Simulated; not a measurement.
# Run report: CH$_{6}$FNOSi, molecular dynamics

System: CH$_{6}$FNOSi, SMILES NC[SiH](O)F.
Method: UKS BLYP-d4/6-31G*.

The geometry comes from this level: PBE0-D4/def2-TZVP. Figures and captions count atoms from 1; the log counts them from 0 in places.

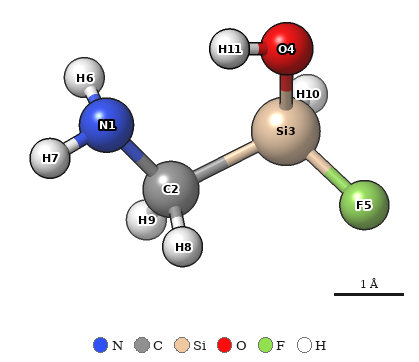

**Figure 1.** The structure as given in the input (ball-and-stick view, seen at a tilt; atoms are numbered from 1 in the order of the input).

The input:
```yaml
crystal:
  periodic: [false, false, false]
  atoms:
    - {symbol: N, position_ang: [-0.109216, 0.443661, 1.393562]}
    - {symbol: C, position_ang: [-0.772881, 0.347102, 0.086715]}
    - {symbol: Si, position_ang: [0.431576, -0.399902, -1.150708]}
    - {symbol: O, position_ang: [1.535944, -1.209875, -0.267716]}
    - {symbol: F, position_ang: [-0.378835, -1.387576, -2.109885]}
    - {symbol: H, position_ang: [0.533497, 1.225998, 1.414509]}
    - {symbol: H, position_ang: [-0.781976, 0.600861, 2.133224]}
    - {symbol: H, position_ang: [-1.589362, -0.378140, 0.171980]}
    - {symbol: H, position_ang: [-1.228323, 1.281947, -0.266913]}
    - {symbol: H, position_ang: [1.103304, 0.556743, -2.058432]}
    - {symbol: H, position_ang: [1.321670, -1.137821, 0.674165]}
basis:
  gaussian: {orbitals: "6-31G*"}
magnetization: {spin_polarized: true, initial_magnetization: 0}
hamiltonian: {xc: {name: BLYP}, dispersion: d4}
md: {timestep: 1 fs, n_steps: 20, ensemble: nve, temperature: 1000, initial_velocities: maxwell_boltzmann, seed: 375}
```

Machine: 4 threads of Arm Neoverse V1, 23 GiB of memory available, shared host.

Command:
```bash
dft run in.yaml --threads 4 --pin off --events-out ev --progress --plain --max-ram 10444MiB
```

What the program printed:
```
Functional definition: BLYP
  name "BLYP"
  cite "Becke, Phys. Rev. A 38, 3098 (1988) doi:10.1103/PhysRevA.38.3098"
  cite "Lee, Yang & Parr, Phys. Rev. B 37, 785 (1988) doi:10.1103/PhysRevB.37.785"
  parameter beta = 0.0042
  parameter a = 0.04918
  parameter b = 0.132
  parameter c = 0.2533
  parameter d = 0.349
  exchange = b88_x(beta = beta)
  correlation = lyp_c(a = a, b = b, c = c, d = d)
1084 factors; their error is unknown
mean field evaluation 1: about -15252.5434 eV, gradient 6.0e1 eV
mean field evaluation 2: about -15216.3513 eV, gradient 1.1e2 eV
mean field evaluation 4: about -15265.9794 eV, gradient 8.1e0 eV
mean field evaluation 8: about -15266.2229 eV, gradient 1.2e-1 eV
mean field evaluation 16: about -15266.1449 eV, gradient 1.4e-4 eV
mean field -15266.14486649 eV, -561.0204760789 hartree, gradient 2.3e-5 eV, S^2 0.000000; 0 other end points of the search recorded, 0 dependent functions left out
the calculation of the forces begins
reference -15266.14516610 eV, -561.0204870894 hartree; 25, 25 occupied and 66, 66 virtual orbitals, 1084 factors
md step     0: t =     0.00 fs  T =  1000.0 K  F+E_penalty+E_count = -15266.61384946 eV  E_kin = 1.163340 eV  conserved = -15265.45050947 eV  (30 SCF iters)
these checks for a lower state are left out or cut short: starts, cluster_reference, orbital_swaps, neighbouring_geometries, increment
1084 factors; their error is unknown
mean field -15265.95148467 eV, -561.0133694279 hartree, gradient 1.7e-5 eV, S^2 0.000000; 0 other end points of the search recorded, 0 dependent functions left out
[... from here on the field's lines of each further geometry are left out, up to the last ...]
md step     1: t =     1.00 fs  T =   850.9 K  F+E_penalty+E_count = -15266.41773015 eV  E_kin = 0.989913 eV  conserved = -15265.42781703 eV  (31 SCF iters, 5 dispersion substeps)
md step     2: t =     2.00 fs  T =   646.6 K  F+E_penalty+E_count = -15266.16075978 eV  E_kin = 0.752236 eV  conserved = -15265.40852390 eV  (30 SCF iters, 5 dispersion substeps)
md step     3: t =     3.00 fs  T =   587.0 K  F+E_penalty+E_count = -15266.10622741 eV  E_kin = 0.682935 eV  conserved = -15265.42329262 eV  (30 SCF iters, 5 dispersion substeps)
md step     4: t =     4.00 fs  T =   563.6 K  F+E_penalty+E_count = -15266.08053647 eV  E_kin = 0.655673 eV  conserved = -15265.42486326 eV  (31 SCF iters, 5 dispersion substeps)
md step     5: t =     5.00 fs  T =   513.6 K  F+E_penalty+E_count = -15266.02015999 eV  E_kin = 0.597459 eV  conserved = -15265.42270051 eV  (31 SCF iters, 5 dispersion substeps)
md step     6: t =     6.00 fs  T =   442.5 K  F+E_penalty+E_count = -15265.94012966 eV  E_kin = 0.514809 eV  conserved = -15265.42532054 eV  (31 SCF iters, 5 dispersion substeps)
md step     7: t =     7.00 fs  T =   342.9 K  F+E_penalty+E_count = -15265.81943514 eV  E_kin = 0.398884 eV  conserved = -15265.42055137 eV  (31 SCF iters, 5 dispersion substeps)
md step     8: t =     8.00 fs  T =   297.3 K  F+E_penalty+E_count = -15265.75316686 eV  E_kin = 0.345886 eV  conserved = -15265.40728097 eV  (31 SCF iters, 5 dispersion substeps)
md step     9: t =     9.00 fs  T =   415.2 K  F+E_penalty+E_count = -15265.90520146 eV  E_kin = 0.482988 eV  conserved = -15265.42221304 eV  (31 SCF iters, 5 dispersion substeps)
md step    10: t =    10.00 fs  T =   546.1 K  F+E_penalty+E_count = -15266.07611400 eV  E_kin = 0.635242 eV  conserved = -15265.44087175 eV  (31 SCF iters, 5 dispersion substeps)
md step    11: t =    11.00 fs  T =   518.4 K  F+E_penalty+E_count = -15266.02707066 eV  E_kin = 0.603046 eV  conserved = -15265.42402466 eV  (30 SCF iters, 5 dispersion substeps)
md step    12: t =    12.00 fs  T =   485.7 K  F+E_penalty+E_count = -15265.97875459 eV  E_kin = 0.565033 eV  conserved = -15265.41372186 eV  (31 SCF iters, 5 dispersion substeps)
md step    13: t =    13.00 fs  T =   552.3 K  F+E_penalty+E_count = -15266.06981144 eV  E_kin = 0.642492 eV  conserved = -15265.42731988 eV  (31 SCF iters, 5 dispersion substeps)
md step    14: t =    14.00 fs  T =   604.5 K  F+E_penalty+E_count = -15266.12818539 eV  E_kin = 0.703197 eV  conserved = -15265.42498800 eV  (31 SCF iters, 5 dispersion substeps)
md step    15: t =    15.00 fs  T =   619.7 K  F+E_penalty+E_count = -15266.14405657 eV  E_kin = 0.720948 eV  conserved = -15265.42310820 eV  (31 SCF iters, 5 dispersion substeps)
md step    16: t =    16.00 fs  T =   607.9 K  F+E_penalty+E_count = -15266.13466635 eV  E_kin = 0.707235 eV  conserved = -15265.42743166 eV  (31 SCF iters, 5 dispersion substeps)
md step    17: t =    17.00 fs  T =   544.7 K  F+E_penalty+E_count = -15266.05676504 eV  E_kin = 0.633637 eV  conserved = -15265.42312766 eV  (31 SCF iters, 5 dispersion substeps)
md step    18: t =    18.00 fs  T =   505.9 K  F+E_penalty+E_count = -15265.99880445 eV  E_kin = 0.588499 eV  conserved = -15265.41030574 eV  (31 SCF iters, 5 dispersion substeps)
md step    19: t =    19.00 fs  T =   590.1 K  F+E_penalty+E_count = -15266.11467144 eV  E_kin = 0.686536 eV  conserved = -15265.42813590 eV  (32 SCF iters, 5 dispersion substeps)
the calculation of the forces begins
reference -15265.71572202 eV, -561.0047053105 hartree; 25, 25 occupied and 66, 66 virtual orbitals, 1084 factors
1084 factors; their error is unknown
mean field evaluation 192: about -15265.7154 eV, gradient 3.4e-2 eV
mean field -15265.71541963 eV, -561.0046941980 hartree, gradient 3.6e-5 eV, S^2 0.000000; 1 other end points of the search recorded, 0 dependent functions left out
the calculation of the forces begins
reference -15265.71572202 eV, -561.0047053105 hartree; 25, 25 occupied and 66, 66 virtual orbitals, 1084 factors
md step    20: t =    20.00 fs  T =   632.0 K  F+E_penalty+E_count = -15266.17636005 eV  E_kin = 0.735177 eV  conserved = -15265.44118284 eV  (32 SCF iters, 5 dispersion substeps)
```

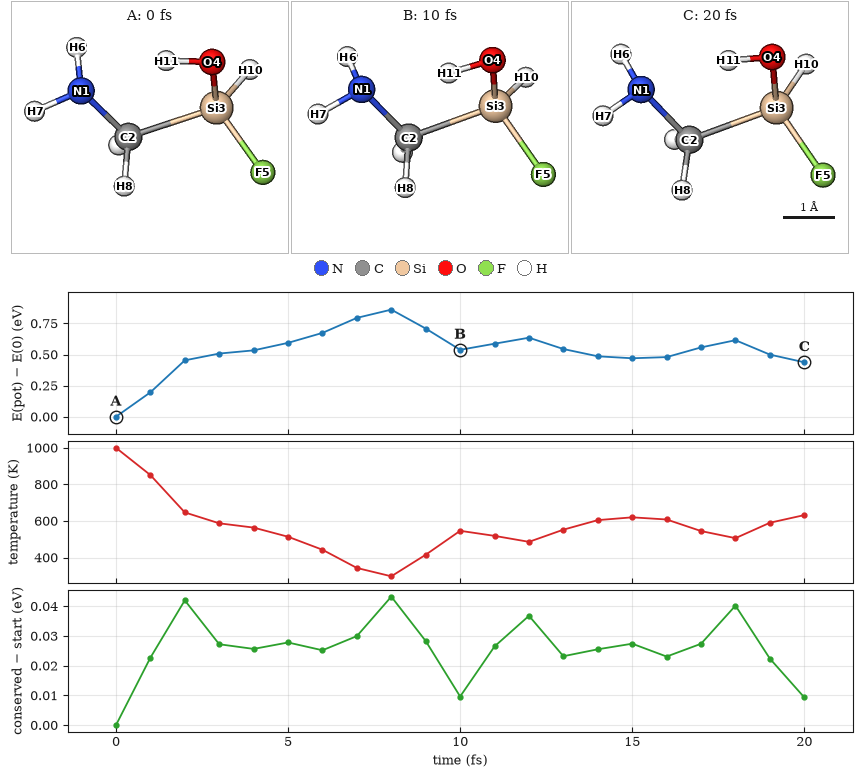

**Figure 2.** Frames of the molecular dynamics (ball-and-stick, seen at a tilt) above the curves, on which the letters mark them. The trajectory kept here has 21 frames over 20 fs. The temperature starts at 1000 K, ranges from 297 to 1000 K and averages 564 K over the second half. The potential energy ends 0.437 eV above its first value. The conserved quantity stays within 0.043 eV. After an unweighted best fit of the last frame on the first, the root-mean-square displacement is 0.16 Å, and H6 has moved furthest (0.32 Å).

```
Total energy: -15266.17666244 eV, -561.0216445584 hartree
Atom 0 at    -0.086912     0.471882     1.388836 Å, force     0.089366    -1.481058    -0.852564 eV/Å
Atom 1 at    -0.829194     0.363449     0.033242 Å, force     0.633151    -1.347358     2.076350 eV/Å
Atom 2 at     0.427306    -0.389724    -1.156487 Å, force     1.215430    -1.531652     1.202298 eV/Å
Atom 3 at     1.640772    -1.245972    -0.212258 Å, force    -0.951474     0.850449    -3.267998 eV/Å
Atom 4 at    -0.437398    -1.389418    -2.133233 Å, force     0.432122     0.232333     0.143871 eV/Å
Atom 5 at     0.286315     1.380937     1.609781 Å, force     0.118754     0.786026    -0.263354 eV/Å
Atom 6 at    -0.733736     0.234943     2.115302 Å, force    -0.620785    -0.103675     0.827717 eV/Å
Atom 7 at    -1.673426    -0.401917     0.203098 Å, force     0.760948     1.234954    -0.402076 eV/Å
Atom 8 at    -1.152393     1.354550    -0.174618 Å, force    -1.081643     0.934229    -0.910625 eV/Å
Atom 9 at     1.187700     0.577816    -1.952712 Å, force     0.108663     0.242888    -0.497119 eV/Å
Atom 10 at     1.364328    -1.259616     0.691364 Å, force    -0.704531     0.182864     1.943501 eV/Å
Dipole moment:    -0.436625     0.532589     0.495200 e Å
```

Trajectory as extended XYZ (Å, eV, eV/Å), 9 of the 21 frames kept, from step=0 to step=20:
```
11
Properties=species:S:1:pos:R:3:forces:R:3 step=0 time_fs=0.0 energy=-15266.61385 temperature=1000.0
N    -0.1092    0.4437    1.3936    0.4248  -0.6603   0.2231
C    -0.7729    0.3471    0.0867   -0.2051   0.1198  -0.2425
Si    0.4316   -0.3999   -1.1507    0.0734   0.7319  -0.1647
O     1.5359   -1.2099   -0.2677    0.9937  -0.5614  -0.2395
F    -0.3788   -1.3876   -2.1099   -0.5999  -0.6886  -0.6638
H     0.5335    1.2260    1.4145    0.3378   0.4741   0.0076
H    -0.7820    0.6009    2.1332   -0.3951   0.1285   0.4518
H    -1.5894   -0.3781    0.1720   -0.2607  -0.1867   0.0626
H    -1.2283    1.2819   -0.2669   -0.2174   0.3354  -0.1584
H     1.1033    0.5567   -2.0584    0.1194   0.2200  -0.1427
H     1.3217   -1.1378    0.6742   -0.2708   0.0873   0.8665
11
Properties=species:S:1:pos:R:3:forces:R:3 step=2 time_fs=2.0 energy=-15266.16076 temperature=646.6
N    -0.1028    0.4323    1.3916    0.9704   2.3295   0.9715
C    -0.7730    0.3590    0.0853    0.0618   1.1143  -1.0681
Si    0.4439   -0.4057   -1.1375   -1.5562   0.5991  -0.8382
O     1.5358   -1.2036   -0.2711    2.4329  -0.9290  -3.1524
F    -0.3867   -1.3876   -2.1153   -0.3109  -0.4525  -0.2512
H     0.5305    1.3515    1.3968   -1.5161  -2.1345   0.2273
H    -0.8159    0.5623    2.1550    0.6777   0.1108  -0.5552
H    -1.5783   -0.3252    0.1389   -1.1358  -1.3842   0.3748
H    -1.3204    1.2601   -0.3408    0.6986  -0.0760   0.4792
H     1.0035    0.5540   -2.0448    0.7403   0.7685  -0.6407
H     1.2595   -1.1736    0.5956   -1.0626   0.0539   4.4529
11
Properties=species:S:1:pos:R:3:forces:R:3 step=5 time_fs=5.0 energy=-15266.02016 temperature=513.6
N    -0.0889    0.4273    1.3933   -0.1657   2.4580   0.4950
C    -0.7744    0.3820    0.0765   -1.6454  -0.7103  -1.3134
Si    0.4579   -0.4127   -1.1203   -2.8665   1.2734  -2.3782
O     1.5450   -1.1987   -0.2837    0.8779  -1.4327   3.7071
F    -0.3996   -1.3892   -2.1241    0.0829  -0.1174   0.2643
H     0.4260    1.3899    1.3883   -0.6953  -1.8199   0.4312
H    -0.8179    0.5123    2.1486    0.6695   0.0652  -0.4369
H    -1.6270   -0.3339    0.1163    0.3984  -0.4051   0.4176
H    -1.4028    1.2227   -0.4125    1.3085   0.0440   0.9974
H     0.9072    0.6022   -2.0677    0.8132   0.4029  -0.2870
H     1.1228   -1.2230    0.6955    1.2226   0.2420  -1.8971
11
Properties=species:S:1:pos:R:3:forces:R:3 step=8 time_fs=8.0 energy=-15265.75317 temperature=297.3
N    -0.0766    0.4345    1.3974   -1.8156  -2.4686  -1.2657
C    -0.7862    0.3998    0.0590   -1.3120  -3.1181  -0.0974
Si    0.4634   -0.4158   -1.1103   -2.9124   2.0498  -3.6522
O     1.5596   -1.2012   -0.2796    0.4183  -1.4269   3.6874
F    -0.4121   -1.3913   -2.1318    0.4353   0.1360   0.6046
H     0.2811    1.3156    1.4150    2.2354   3.5887   0.4028
H    -0.7744    0.4661    2.1152   -0.8662  -0.2033   0.9968
H    -1.6494   -0.3802    0.1279    1.2270   0.5866   0.1828
H    -1.3823    1.1954   -0.4053    0.4781   1.1100   0.4740
H     0.8791    0.6813   -2.1122    0.5318  -0.5786   0.5660
H     1.0751   -1.2533    0.6821    1.5802   0.3243  -1.8991
11
Properties=species:S:1:pos:R:3:forces:R:3 step=10 time_fs=10.0 energy=-15266.07611 temperature=546.1
N    -0.0735    0.4343    1.3967   -0.8141   0.3349  -0.9059
C    -0.7997    0.4004    0.0463    0.0380  -3.2212   0.8536
Si    0.4621   -0.4144   -1.1097   -2.3928   2.0417  -3.7784
O     1.5708   -1.2072   -0.2659    1.3186  -0.7789  -0.0872
F    -0.4194   -1.3925   -2.1355    0.6002   0.2392   0.7331
H     0.2659    1.3843    1.4521    0.8728   0.6780   0.2298
H    -0.7749    0.4277    2.1294   -0.5449  -0.2004   0.5373
H    -1.6100   -0.3884    0.1458    0.5299   0.4353   0.0262
H    -1.3397    1.2229   -0.3740   -0.1525   1.4549  -0.0041
H     0.8873    0.7120   -2.1197    0.4255  -0.8857   0.7765
H     1.1155   -1.2585    0.5843    0.1192  -0.0978   1.6191
11
Properties=species:S:1:pos:R:3:forces:R:3 step=12 time_fs=12.0 energy=-15265.97876 temperature=485.7
N    -0.0730    0.4348    1.3937   -0.4473   2.7690   0.4375
C    -0.8131    0.3912    0.0361    1.1846  -0.7467   0.9530
Si    0.4575   -0.4104   -1.1142   -1.5678   1.4612  -3.1495
O     1.5854   -1.2150   -0.2526    2.0254  -0.0714  -3.5355
F    -0.4255   -1.3932   -2.1377    0.6663   0.3027   0.7662
H     0.2856    1.4819    1.4974   -0.4880  -2.3673  -0.1371
H    -0.7945    0.3824    2.1624    0.5012   0.0718  -0.6249
H    -1.5523   -0.3819    0.1651   -0.9444  -0.4258   0.0129
H    -1.3006    1.3016   -0.3410    0.0333   0.1763   0.1404
H     0.9120    0.7096   -2.0982    0.3855  -0.8270   0.6538
H     1.1580   -1.2673    0.5512   -1.3488  -0.3430   4.4832
11
Properties=species:S:1:pos:R:3:forces:R:3 step=15 time_fs=15.0 energy=-15266.14406 temperature=619.7
N    -0.0745    0.4489    1.3917   -0.5468   1.4655   0.7284
C    -0.8257    0.3752    0.0265    1.3561   1.5680   1.1859
Si    0.4469   -0.4010   -1.1285   -0.4306  -0.3472  -1.0152
O     1.6130   -1.2273   -0.2431   -1.6407   0.0109   1.7686
F    -0.4322   -1.3931   -2.1381    0.6096   0.3469   0.6207
H     0.2806    1.4639    1.5528   -0.4897  -1.8401  -0.4076
H    -0.7864    0.3215    2.1653    0.6239   0.2292  -0.7677
H    -1.5410   -0.4056    0.1951   -1.3015  -0.2188  -0.1235
H    -1.2381    1.4136   -0.2800    0.0920  -1.6469   0.1914
H     0.9777    0.6533   -2.0256    0.5113  -0.0419  -0.1178
H     1.1689   -1.2943    0.7248    1.2165   0.4743  -2.0633
11
Properties=species:S:1:pos:R:3:forces:R:3 step=18 time_fs=18.0 energy=-15265.99880 temperature=505.9
N    -0.0799    0.4692    1.3927   -1.2044  -4.2845  -1.7865
C    -0.8291    0.3682    0.0260    0.4467  -0.2590   2.0194
Si    0.4348   -0.3927   -1.1459    0.3583  -1.6941   0.8193
O     1.6333   -1.2393   -0.2269   -2.0653   0.4823   1.2662
F    -0.4361   -1.3914   -2.1358    0.5129   0.3157   0.3482
H     0.2514    1.3342    1.5819    1.5821   3.9676   0.3786
H    -0.7371    0.2750    2.1162   -0.8684  -0.2849   0.9443
H    -1.6270   -0.4378    0.2124    0.4464   1.3978  -0.4807
H    -1.1723    1.4021   -0.2068   -0.5861  -0.7083  -0.4226
H     1.0876    0.5932   -1.9627    0.5802   0.6007  -0.7469
H     1.2623   -1.2872    0.7688    0.7976   0.4668  -2.3392
11
Properties=species:S:1:pos:R:3:forces:R:3 step=20 time_fs=20.0 energy=-15266.17636 temperature=632.0
N    -0.0869    0.4719    1.3888    0.0894  -1.4811  -0.8526
C    -0.8292    0.3634    0.0332    0.6332  -1.3474   2.0764
Si    0.4273   -0.3897   -1.1565    1.2154  -1.5317   1.2023
O     1.6408   -1.2460   -0.2123   -0.9515   0.8504  -3.2680
F    -0.4374   -1.3894   -2.1332    0.4321   0.2323   0.1439
H     0.2863    1.3809    1.6098    0.1188   0.7860  -0.2634
H    -0.7337    0.2349    2.1153   -0.6208  -0.1037   0.8277
H    -1.6734   -0.4019    0.2031    0.7609   1.2350  -0.4021
H    -1.1524    1.3545   -0.1746   -1.0816   0.9342  -0.9106
H     1.1877    0.5778   -1.9527    0.1087   0.2429  -0.4971
H     1.3643   -1.2596    0.6914   -0.7045   0.1829   1.9435
```

Key numbers:

```json
{"quantity": "outcome", "value": "finished"}
{"quantity": "mean temperature over the second half", "value": "564 K"}
{"quantity": "trajectory", "value": "20 steps, 20 fs"}
{"quantity": "ensemble", "value": "nve"}
{"quantity": "temperature in the input", "value": "1000 K"}
{"quantity": "time step", "value": "1 fs"}
{"quantity": "potential energy (last step)", "value": "−15266.1767 eV"}
{"quantity": "mean-field energy (last step)", "value": "−15265.7157 eV"}
{"quantity": "dispersion energy (last step)", "value": "−0.4609 eV"}
{"quantity": "SCF solution under orbital rotations (last step)", "value": "stable"}
{"quantity": "largest force (length of the vector) (last step)", "value": "3.508 eV/Å"}
{"quantity": "dipole moment (last step)", "value": "4.07 D"}
{"quantity": "wall time", "value": "37 s (CPU time 2.3 min)"}
{"quantity": "peak memory", "value": "0.16 GiB"}
```

Remarks:

So short a trajectory is not equilibrated.
